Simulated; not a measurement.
## Cs2CoAgF6 (Fm-3m): converging the G0W0 gap

Wanted: a G0W0 gap for Cs2CoAgF6 (Fm-3m) that is converged in bands and cutoff, or an estimate of the limit.

Main program and level: unnamed code; G0W0 on PBE, plane waves, PAW; PAW set soft_1.

In doubt: one-shot GW on d or f shells is unsure, so the values of those runs are not to be relied on.

## (1) The structure

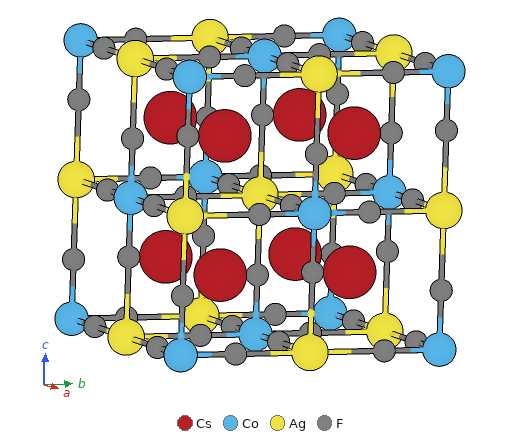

Start, viewed slightly off an axis; caesium red, cobalt blue, silver yellow, fluorine grey. This picture shows the conventional cell, with its axes. Some periodic images of atoms are drawn too.

The cell is the Materials Project's (PBE, PBE+U or r2SCAN) relaxed one; the ions were relaxed with PBE or PBE+U in the database cell. Spin-orbit coupling is left out unless a step names it.

## (2) 161 empty bands, screening to 54 eV

G0W0 replaces the xc potential by the self-energy, built once from these orbitals. Only a window of levels is corrected, while the sums run over the empty bands that the input names. This step takes PAW set soft_1 files.

input.yaml reads:

```yaml
crystal:
  lattice:
    - [0.0, 4.4729692616, 4.4729692616]
    - [4.4729692616, 0.0, 4.4729692616]
    - [4.4729692616, 4.4729692616, 0.0]
  atoms:
    - { symbol: Cs, position: [0.25, 0.25, 0.25] }
    - { symbol: Cs, position: [0.75, 0.75, 0.75] }
    - { symbol: Co, position: [0.0, 0.0, 0.0] }
    - { symbol: Ag, position: [0.5, 0.5, 0.5] }
    - { symbol: F, position: [0.212751416, 0.212751416, 0.787248584] }
    - { symbol: F, position: [0.212751416, 0.787248584, 0.787248584] }
    - { symbol: F, position: [0.787248584, 0.787248584, 0.212751416] }
    - { symbol: F, position: [0.212751416, 0.787248584, 0.212751416] }
    - { symbol: F, position: [0.787248584, 0.212751416, 0.787248584] }
    - { symbol: F, position: [0.787248584, 0.212751416, 0.212751416] }
kpoints:
  mp_grid: { grid: [4, 4, 4] }
hamiltonian:
  xc: pbe
  pseudopotentials: { kind: paw, paw: { folder: soft_1 } }
scf:
  occupations: { method: fixed }
gw:
  n_empty_bands: 161
  ecut_chi: 54
  qp_bands: [v3, c3]
  qp_kpoints: band_edges
  screening: { model: contour_deformation }
```

Command:

```console
dft run input.yaml --threads 2 --pin off --max-ram 92160MiB --backend cuda --events-out ev --progress --plain --runs-dir out --devices 1 --max-vram 13GiB
```

Numbers of over 12 decimals in the logs are rounded to 6 here.

The log of the run:

```text
GPUs: using 1 of 1 available (devices: 1).
Engine: dft, x86_64-unknown-linux-gnu
Pseudopotentials: kind: paw
Pseudopotential: Cs, paw, valence charge 9, recommended cutoff 420 eV (normal), soft_1/Cs.paw
Pseudopotential: Co, paw, valence charge 17, recommended cutoff 420 eV (normal), soft_1/Co.paw
Pseudopotential: Ag, paw, valence charge 19, recommended cutoff 420 eV (normal), soft_1/Ag.paw
Pseudopotential: F, paw, valence charge 7, recommended cutoff 420 eV (normal), soft_1/F.paw
Functional definition: PBE
  parameter kappa = 0.804
  parameter beta = 0.066725
  exchange = pbe_x(kappa = kappa, mu = beta*pi^2/3)
  correlation = pbe_c(beta = beta)
device memory: the entry about to start is reckoned to put 2.8 GiB on a device that reports 43.3 GiB free (of which the cap on the GPU budget leaves the run 13.0 GiB)
GPU FFT provider: cuFFT
GPU libraries: cuBLAS 13.8.2, cuFFT 12.4.0, cuSOLVER 12.3.4
Crystal: 10 atoms, lattice volume = 178.985 Å³
Basis set: ecut = 420 eV, 3479 PW (Γ)
Bands: 58, of which v1, the nominal top of the filled ones, is band 48 counted from 1 (47 counted from 0)
Symmetry: 48 space group operations
Space group: Fm-3m (ITA 225), of the structure as read, at distance tolerance 5.6e-5 Å
k-points: 8 of 64
Non-local potential: Cs, projectors of the file, l = 0: 3, l = 1: 2, l = 2: 2, l = 3: 2
Non-local potential: Co, projectors of the file, l = 0: 3, l = 1: 2, l = 2: 3, l = 3: 1
Non-local potential: Ag, projectors of the file, l = 0: 3, l = 1: 2, l = 2: 2, l = 3: 1
Non-local potential: F, projectors of the file, l = 0: 2, l = 1: 2, l = 2: 1
PAW form: soft (Blöchl's): semilocal exchange-correlation on the pseudo side does not see the compensation charge
PAW one-centre angular grid: Cs, 194 points (default); XC on 64 Gauss nodes
PAW one-centre angular grid: Co, 590 points (default); XC on 64 Gauss nodes
PAW one-centre angular grid: Ag, 590 points (default); XC on 64 Gauss nodes
PAW one-centre angular grid: F, 110 points (default); XC on 64 Gauss nodes
Initial density: superposition of atomic densities (chi_scale 0.1, normalization cell, long waves kept (reshape's long-wave potential 0.01 eV rms))
Initial wavefunctions: pseudopotential atomic-orbital guess
GPU buffer pool allocated for 91125 grid points (all kernels)
GPU transforms: local potential and band sums: pruned to the plane-wave sphere, on 45×45×45
Functional: x = pbe(κ = 0.804, μ = 0.219515), c = pbe(β = 0.066725)
SCF iter   1: F=—  HF=-28937.044264 eV  |F-HF|=—  |Δ(HF+E_count)|=         —  Δρ=3.36e-1  dr2=1.65e2  ethr=3.10e-3  ⟨swp⟩=5.0  Hψ=1454  notcnv=0  defer=62
preconditioner: auto → Resta (q_TF=auto, 2.459 Å⁻¹)  ε∞=5.0  [insulator: Δε(μ)=0.088 eV  Ē_g=12.422 eV  n_scr=58 (ndim 8)  ℏωp=24.8 eV  f_vac=0.014  ε∞_Penn≈5.0]
SCF iter   2: F=—  HF=-28964.913366 eV  |F-HF|=—  |Δ(HF+E_count)|=    2.79e1  Δρ=5.79e-1  dr2=5.91e2  ethr=3.10e-3  ⟨swp⟩=4.6  Hψ=1450  notcnv=0  defer=54  recentre
SCF iter   3: F=—  HF=-28914.525078 eV  |F-HF|=—  |Δ(HF+E_count)|=    5.04e1  Δρ=7.65e-2  dr2=8.75e0  ethr=3.10e-3  ⟨swp⟩=3.0  Hψ=1359  notcnv=0  defer=61
SCF iter   4: F=—  HF=-28913.269159 eV  |F-HF|=—  |Δ(HF+E_count)|=    1.26e0  Δρ=3.43e-2  dr2=1.47e0  ethr=3.10e-3  ⟨swp⟩=2.0  Hψ=668  notcnv=0  defer=64
SCF iter   5: F=—  HF=-28913.034973 eV  |F-HF|=—  |Δ(HF+E_count)|=   2.34e-1  Δρ=1.71e-2  dr2=4.05e-1  ethr=1.53e-3  ⟨swp⟩=2.0  Hψ=803  notcnv=0  defer=64
SCF iter   6: F=—  HF=-28913.013171 eV  |F-HF|=—  |Δ(HF+E_count)|=   2.18e-2  Δρ=8.33e-3  dr2=1.20e-1  ethr=4.22e-4  ⟨swp⟩=2.0  Hψ=572  notcnv=0  defer=64
SCF iter   7: F=—  HF=-28913.002581 eV  |F-HF|=—  |Δ(HF+E_count)|=   1.06e-2  Δρ=2.07e-3  dr2=1.23e-2  ethr=1.25e-4  ⟨swp⟩=2.0  Hψ=497  notcnv=0  defer=64
SCF iter   8: F=—  HF=-28913.000608 eV  |F-HF|=—  |Δ(HF+E_count)|=   1.97e-3  Δρ=1.09e-3  dr2=2.40e-3  ethr=1.28e-5  ⟨swp⟩=2.1  Hψ=648  notcnv=0  defer=64
SCF iter   9: F=—  HF=-28912.999888 eV  |F-HF|=—  |Δ(HF+E_count)|=   7.20e-4  Δρ=3.03e-4  dr2=1.28e-4  ethr=2.50e-6  ⟨swp⟩=2.0  Hψ=676  notcnv=0  defer=64
SCF iter  10: F=—  HF=-28912.999888 eV  |F-HF|=—  |Δ(HF+E_count)|=   2.61e-7  Δρ=3.56e-4  dr2=1.83e-4  ethr=1.33e-7  ⟨swp⟩=2.0  Hψ=847  notcnv=0  defer=55
SCF iter  11: F=—  HF=-28912.999867 eV  |F-HF|=—  |Δ(HF+E_count)|=   2.09e-5  Δρ=9.46e-5  dr2=1.18e-5  ethr=1.33e-7  ⟨swp⟩=2.0  Hψ=626  notcnv=0  defer=23
SCF iter  12: F=—  HF=-28912.999869 eV  |F-HF|=—  |Δ(HF+E_count)|=   1.60e-6  Δρ=7.82e-5  dr2=7.88e-6  ethr=1.23e-8  ⟨swp⟩=2.1  Hψ=766  notcnv=0  defer=17
SCF iter  13: F=—  HF=-28912.999868 eV  |F-HF|=—  |Δ(HF+E_count)|=   8.61e-7  Δρ=3.01e-5  dr2=1.27e-6  ethr=8.21e-9  ⟨swp⟩=1.1  Hψ=450  notcnv=0  defer=17
SCF iter  14: F=-28912.999868 eV  HF=-28912.999868 eV  |F-HF|=5.75e-8  |Δ(HF+E_count)|=   8.72e-8  Δρ=7.31e-6  dr2=7.14e-8  ethr=1.04e-10  ⟨swp⟩=9.0  Hψ=1951  notcnv=0
SCF 1 converged in 14 iterations: F = -28912.999868 eV  dr2 = 7.14e-8
  greatest PAW one-centre occupation: 1.001 electrons in one spin orbital (limit 2), on the Ag atom at site 3 (counted from 0), in its partial waves of l = 0
device memory: the entry about to start is reckoned to put 3.5 GiB on a device that reports 40.8 GiB free (of which the cap on the GPU budget leaves the run 13.0 GiB)
NSCF: frozen V_eff on 8 k-points
[...]
E_kinetic    = 2227.071701
  E_local      = -12633.497273  (includes V_loc(G=0)·N_el)
  E_nonlocal   = 1035.792061
  E_hartree    = 5488.149625
  E_xc         = -1069.384160
  E_vxc        = -1183.325764  (∫ρ·V_xc dr)
  E_paw        = -16875.852811  (= ΣΔE_a)
  E_vpaw       = -1501.557210  (= ΣTr[D̂ρ^β])
  E_aug_tail   = 0.004478  (compensation charges beyond the density's cutoff)
  E_ewald      = -7085.283487
  E_smearing   = -0.000000  (= −TS)
  E_closure    = -0.000000  (closes the sum)
  Σ components = -28912.999868   (vs F -28912.999868, Δ=0.00e0)
--- Band table (eV; the first three rows and the last of 8) ---
  k-point 0: bands = [... 44 lower, 3.5852, 5.5232, 5.5232, 5.5232, 7.2227, 7.2227, 7.8756, 11.5538, ... 6 higher]
  k-point 1: bands = [... 44 lower, 3.8185, 5.4871, 5.5056, 5.5056, 7.0806, 7.0806, 8.3044, 11.5415, ... 6 higher]
  k-point 2: bands = [... 44 lower, 4.0160, 5.4450, 5.4870, 5.4870, 6.9385, 6.9385, 8.6874, 11.8176, ... 6 higher]
  k-point 7: bands = [... 44 lower, 3.8598, 5.4607, 5.4607, 5.5000, 6.5716, 7.0378, 9.2701, 12.1279, ... 6 higher]
--- G₀W₀: contour deformation, 7 samples at zero and on the imaginary axis and 3 off it, 64 q-points, 161 empty bands' worth ---
  eigenvalues of the whole cell's RPA ε∞ on this k-mesh (on a slab, of 1 + 4πα/V) = 3.0632, 3.0632, 3.0632; static W/v taken at q = 0 is 0.326458
  bands read: the sum over 209 bands ends inside a degenerate multiplet in 3 slots, whose members it reads at an even weight; the widest, k=1: bands 209 to 210 (counted from 1) at 1/2 each
  gw.qp_kpoints: band_edges: 8 of 8 stored k-points solved, in 1 pass; an edge of the gap read off the rows below is read off those points alone
  `?` marks the rows in doubt; gw_qp.tsv's column doubts and the gw_qp event give each row's grounds
    ik  band        ε_KS         Σx   Σc(E_QP)       V_xc       Z   E_QP_lin       E_QP  E_QP is
     0    46      5.5232   -41.8485     8.2008   -32.7524  0.6562     4.5818     4.6279  root
     0    47      5.5232   -41.8485     8.2008   -32.7524  0.6562     4.5818     4.6279  root
     0    48      5.5232   -41.8485     8.2008   -32.7524  0.6562     4.5818     4.6279  root
     0    49      7.2227   -24.7785    -6.0030   -32.7427  0.6619     9.5460     9.1839  root ?
     0    50      7.2227   -24.7785    -6.0030   -32.7427  0.6619     9.5460     9.1839  root ?
     0    51      7.8756    -7.7091    -3.9504   -12.6469  0.8004     8.8921     8.8630  root
     1    46      5.4871   -41.9201     8.2573   -32.7758  0.6531     4.5562     4.6002  root
     1    47      5.5056   -41.9031     8.2413   -32.7706  0.6544     4.5693     4.6143  root
     1    48      5.5056   -41.9031     8.2413   -32.7706  0.6544     4.5693     4.6143  root
     1    49      7.0806   -24.1945    -6.1094   -32.3203  0.6672     9.4457     9.0970  root ?
     1    50      7.0806   -24.1945    -6.1094   -32.3203  0.6672     9.4457     9.0970  root ?
     1    51      8.3044    -8.6462    -3.9497   -13.6211  0.7841     9.3785     9.3297  root
     2    46      5.4450   -41.9810     8.3244   -32.7815  0.6493     4.5267     4.5698  root
     2    47      5.4870   -41.9466     8.2800   -32.7802  0.6525     4.5564     4.6005  root
     2    48      5.4870   -41.9466     8.2800   -32.7802  0.6525     4.5564     4.6005  root
     2    49      6.9385   -23.6326    -6.2890   -32.0015  0.6712     9.3629     9.0185  root ?
     2    50      6.9385   -23.6326    -6.2890   -32.0015  0.6712     9.3629     9.0185  root ?
     2    51      8.6874    -9.1869    -4.0704   -14.2923  0.7629     9.8107     9.7223  root ?
     3    46      5.4856   -41.8973     8.2442   -32.7649  0.6534     4.5534     4.5974  root
     3    47      5.5042   -41.9801     8.2676   -32.8228  0.6537     4.5694     4.6146  root
     3    48      5.5042   -41.9801     8.2676   -32.8228  0.6537     4.5694     4.6146  root
     3    49      6.7715   -21.9030    -5.9213   -29.8673  0.6885     9.0849     8.8145  root ?
     3    50      7.2249   -24.7936    -6.0110   -32.7663  0.6617     9.5502     9.1866  root ?
     3    51      8.5756   -10.4794    -4.2858   -15.8747  0.7508     9.7920     9.6849  root ?
     4    46      5.4555   -41.9588     8.2997   -32.7796  0.6505     4.5327     4.5760  root
     4    47      5.4823   -42.0357     8.3077   -32.8436  0.6516     4.5541     4.5979  root
     4    48      5.4936   -42.0474     8.3028   -32.8579  0.6523     4.5624     4.6069  root
     4    49      6.6207   -21.1589    -5.8702   -29.0859  0.6961     8.9232     8.6775  root ?
     4    50      7.0877   -24.2605    -6.1185   -32.3950  0.6665     9.4555     9.1038  root ?
     4    51      9.0512   -11.6773    -4.3016   -17.4478  0.6983    10.3129    10.5201  root ?
     5    46      5.4708   -41.9483     8.2946   -32.7713  0.6513     4.5449     4.5883  root
     5    47      5.4719   -42.0070     8.3008   -32.8237  0.6513     4.5458     4.5893  root
     5    48      5.4951   -41.9796     8.2794   -32.8118  0.6530     4.5621     4.6067  root
     5    49      6.8863   -22.5259    -5.8091   -30.3407  0.6844     9.1703     8.8919  root ?
     5    50      6.9379   -23.6200    -6.2936   -31.9940  0.6712     9.3630     9.0182  root ?
     5    51      8.8267   -10.7818    -4.3788   -16.2797  0.7310    10.0547     9.9458  root ?
     6    46      5.4480   -41.9308     8.2846   -32.7670  0.6507     4.5255     4.5687  root
     6    47      5.5004   -42.1385     8.3215   -32.9303  0.6521     4.5687     4.6137  root
     6    48      5.5004   -42.1385     8.3215   -32.9303  0.6521     4.5687     4.6137  root
     6    49      6.3608   -19.7859    -5.7191   -27.5553  0.7099     8.6109     8.4111  root ?
     6    50      7.2269   -24.8044    -6.0189   -32.7856  0.6614     9.5539     9.1892  root ?
     6    51      9.3612   -13.0893    -4.5864   -19.3060  0.6347    10.6178    10.9914  root ?
     7    46      5.4607   -41.9958     8.3123   -32.8035  0.6505     4.5372     4.5806  root
     7    47      5.4607   -41.9958     8.3123   -32.8035  0.6505     4.5372     4.5806  root
     7    48      5.5000   -42.1402     8.3226   -32.9311  0.6521     4.5684     4.6135  root
     7    49      6.5716   -20.8143    -5.5941   -28.4162  0.7025     8.7945     8.5793  root ?
     7    50      7.0378   -24.0426    -6.1884   -32.2696  0.6679     9.4268     9.0765  root ?
     7    51      9.2701   -12.5867    -4.4603   -18.6522  0.6566    10.5337    10.8753  root ?
[key lines of the parts left out:]
SCF converged after 14 iterations
Free energy (F): -28912.999868 eV
Fermi energy:    5.523165 eV
```

The job ended after 20 s (1 × NVIDIA H100 80GB HBM3 (shared by 6 runs) with 2 threads of AMD EPYC 7R13 (Zen 3), shared host; peak memory 1.3 GiB).

Numbers from this step:

```yaml
bands_summed: 209
rpa_eps_infinity_on_this_mesh_eigenvalues: 3.063, 3.063, 3.063
plane_waves_in_the_screening_matrix: 169
q_points_in_the_mesh: 64
g0w0_gap_on_the_mesh: 3.783 eV
k_of_the_valence_top: 0, 0, 0
k_of_the_conduction_bottom: 0, -0.5, -0.5
starting_gap_on_the_mesh: 0.8376 eV
z_at_the_valence_top: 0.6562
z_at_the_conduction_bottom: 0.7099
least_direct_g0w0_gap_on_the_computed_points: 3.797 eV
```

The gap on the mesh goes from 0.84 eV to 3.78 eV, a correction of +2.95 eV. The program marks an edge row as in doubt. Between the two edge states, bare exchange in place of the xc potential would open the gap by 16.87 eV, and correlation takes back 13.92 eV.

## (3) 456 empty bands, screening to 108 eV

Bands and screening cutoff are moved together, since each hides the error of the other.

input.yaml: that of step 2 with these lines changed.

```diff
@@ -24,4 +24,4 @@
 gw:
-  n_empty_bands: 161
-  ecut_chi: 54
+  n_empty_bands: 456
+  ecut_chi: 108
   qp_bands: [v3, c3]
```

The log of the run:

```text
GPUs: using 1 of 1 available (devices: 1).
[...]
GPU FFT provider: cuFFT
GPU libraries: cuBLAS 13.8.2, cuFFT 12.4.0, cuSOLVER 12.3.4
Crystal: 10 atoms, lattice volume = 178.985 Å³
Basis set: ecut = 420 eV, 3479 PW (Γ)
Bands: 58, of which v1, the nominal top of the filled ones, is band 48 counted from 1 (47 counted from 0)
Symmetry: 48 space group operations
[...]
k-points: 8 of 64
[...]
GPU buffer pool allocated for 91125 grid points (all kernels)
[...]
SCF iter   1: F=—  HF=-28937.044264 eV  |F-HF|=—  |Δ(HF+E_count)|=         —  Δρ=3.36e-1  dr2=1.65e2  ethr=3.10e-3  ⟨swp⟩=5.0  Hψ=1454  notcnv=0  defer=62
[...]
SCF iter  14: F=-28912.999868 eV  HF=-28912.999868 eV  |F-HF|=5.75e-8  |Δ(HF+E_count)|=   8.72e-8  Δρ=7.31e-6  dr2=7.14e-8  ethr=1.04e-10  ⟨swp⟩=9.0  Hψ=1951  notcnv=0
SCF 1 converged in 14 iterations: F = -28912.999868 eV  dr2 = 7.14e-8
[...]
NSCF: frozen V_eff on 8 k-points
[...]
G₀W₀ screening: q 1/8
[... further progress lines ...]
[...]
SCF converged after 14 iterations
Free energy (F): -28912.999868 eV
[...]
Internal energy: -28912.999868 eV  (E = F + TS)
E sigma→0 (E₀):  -28912.999868 eV
Fermi energy:    5.523165 eV
[...]
--- Band table (eV; the first three rows and the last of 8) ---
  k-point 0: bands = [... 44 lower, 3.5852, 5.5232, 5.5232, 5.5232, 7.2227, 7.2227, 7.8756, 11.5538, ... 6 higher]
  k-point 1: bands = [... 44 lower, 3.8185, 5.4871, 5.5056, 5.5056, 7.0806, 7.0806, 8.3044, 11.5415, ... 6 higher]
[...]
0    50      7.2227   -24.7785    -6.3057   -32.7427  0.6539     9.0872     8.8812  root ?
     0    51      7.8756    -7.7091    -4.1348   -12.6469  0.7986     8.6965     8.6785  root
     1    46      5.4871   -41.9201     8.5892   -32.7758  0.6394     4.9131     4.9321  root
     1    47      5.5056   -41.9031     8.5719   -32.7706  0.6409     4.9260     4.9449  root
     1    48      5.5056   -41.9031     8.5719   -32.7706  0.6409     4.9260     4.9449  root
     1    49      7.0806   -24.1945    -6.4289   -32.3203  0.6591     8.9726     8.7775  root ?
     1    50      7.0806   -24.1945    -6.4289   -32.3203  0.6591     8.9726     8.7775  root ?
     1    51      8.3044    -8.6462    -4.1340   -13.6211  0.7818     9.1750     9.1453  root
[...]
2    49      6.9385   -23.6326    -6.6254   -32.0015  0.6629     8.8724     8.6821  root ?
     2    50      6.9385   -23.6326    -6.6254   -32.0015  0.6629     8.8724     8.6821  root ?
[...]
3    49      6.7715   -21.9030    -6.2767   -29.8673  0.6805     8.6058     8.4592  root ?
     3    50      7.2249   -24.7936    -6.3132   -32.7663  0.6537     9.0913     8.8845  root ?
[...]
6    48      5.5004   -42.1385     8.6602   -32.9303  0.6385     4.9342     4.9524  root
[...]
6    51      9.3612   -13.0893    -4.7633   -19.3060  0.6303    10.3829    10.8146  root ?
     7    46      5.4607   -41.9958     8.6492   -32.8035  0.6366     4.8988     4.9176  root
     7    47      5.4607   -41.9958     8.6492   -32.8035  0.6366     4.8988     4.9176  root
     7    48      5.5000   -42.1402     8.6613   -32.9311  0.6384     4.9340     4.9522  root
     7    49      6.5716   -20.8143    -5.9671   -28.4162  0.6946     8.3207     8.2062  root ?
     7    50      7.0378   -24.0426    -6.5129   -32.2696  0.6597     8.9472     8.7519  root ?
     7    51      9.2701   -12.5867    -4.6894   -18.6522  0.6516    10.2964    10.6462  root ?
```

It took 36 s on 1 × NVIDIA H100 80GB HBM3 (shared by 6 runs) with 2 threads; peak memory 1.9 GiB.

Numbers from this step:

* bands summed: 504
* RPA ε∞ on this mesh (eigenvalues): 3.060, 3.060, 3.060
* plane waves in the screening matrix: 459
* q-points in the mesh: 64
* G0W0 gap on the mesh: 3.061 eV
* k of the valence top: 0, 0, 0
* k of the conduction bottom: 0, -0.5, -0.5
* starting gap on the mesh: 0.8376 eV
* Z at the valence top: 0.6429
* Z at the conduction bottom: 0.7017
* least direct G0W0 gap on the computed points: 3.062 eV

Against the run with 4×4×4 mesh, 161 empty bands, screening to 54 eV, PAW set soft_1 files, the gap moves by −0.72 eV.

## (4) 981 empty bands, screening to 180 eV

input.yaml: that of step 3 with these lines changed.

```diff
@@ -24,4 +24,4 @@
 gw:
-  n_empty_bands: 456
-  ecut_chi: 108
+  n_empty_bands: 981
+  ecut_chi: 180.0
   qp_bands: [v3, c3]
```

The log of the run:

```text
GPUs: using 1 of 1 available (devices: 1).
[...]
GPU FFT provider: cuFFT
GPU libraries: cuBLAS 13.8.2, cuFFT 12.4.0, cuSOLVER 12.3.4
Crystal: 10 atoms, lattice volume = 178.985 Å³
Basis set: ecut = 420 eV, 3479 PW (Γ)
Bands: 58, of which v1, the nominal top of the filled ones, is band 48 counted from 1 (47 counted from 0)
Symmetry: 48 space group operations
[...]
k-points: 8 of 64
[...]
7    47      5.4607   -41.9958     8.6390   -32.8035  0.6237     4.8852     4.9074  root
     7    48      5.5000   -42.1402     8.6481   -32.9311  0.6258     4.9173     4.9390  root
     7    49      6.5716   -20.8143    -6.1506   -28.4162  0.6868     8.1025     8.0230  root
     7    50      7.0378   -24.0426    -6.7036   -32.2696  0.6525     8.6967     8.5614  root ?
     7    51      9.2701   -12.5867    -5.2501   -18.6522  0.6498    10.1601    10.0855  root ?
[key lines of the parts left out:]
SCF converged after 14 iterations
Free energy (F): -28912.999868 eV
Fermi energy:    5.523165 eV
```

Run time: 60 s. Hardware: 1 × NVIDIA H100 80GB HBM3 (shared by 6 runs) with 2 threads; peak memory 3.6 GiB; 92 s of CPU time.

Numbers from this step:

```yaml
bands_summed: 1029
rpa_eps_infinity_on_this_mesh_eigenvalues: 3.044, 3.044, 3.044
plane_waves_in_the_screening_matrix: 941
g0w0_gap_on_the_mesh: 2.894 eV
k_of_the_valence_top: 0, -0.5, -0.5
k_of_the_conduction_bottom: 0, -0.5, -0.5
starting_gap_on_the_mesh: 0.8376 eV
least_direct_g0w0_gap_on_the_computed_points: 2.894 eV
```

Against the run with 4×4×4 mesh, 456 empty bands, screening to 108 eV, PAW set soft_1 files, the gap moves by −0.17 eV.

(Part 1 of 2 ends here.)

[Paths, hosts, dates, memory and timing lines, banners, echoed tables and standing remarks are left out of the program output.]

[Logs are printed without paths, hosts, clocks, repeated set-up lines and the standing remarks that a program may print on its own settings, such as how far it seeks lower states.]

[Runs of the session that timed out or met a known fault of the program may be left out.]

[Cells called generated may have been cut or substituted from an entry of the Crystallography Open Database or the Materials Project.]

[Hosts, paths, dates, database ids (printed as entryN), source tags and the programs' standing remarks are cut or masked in the printed files.]
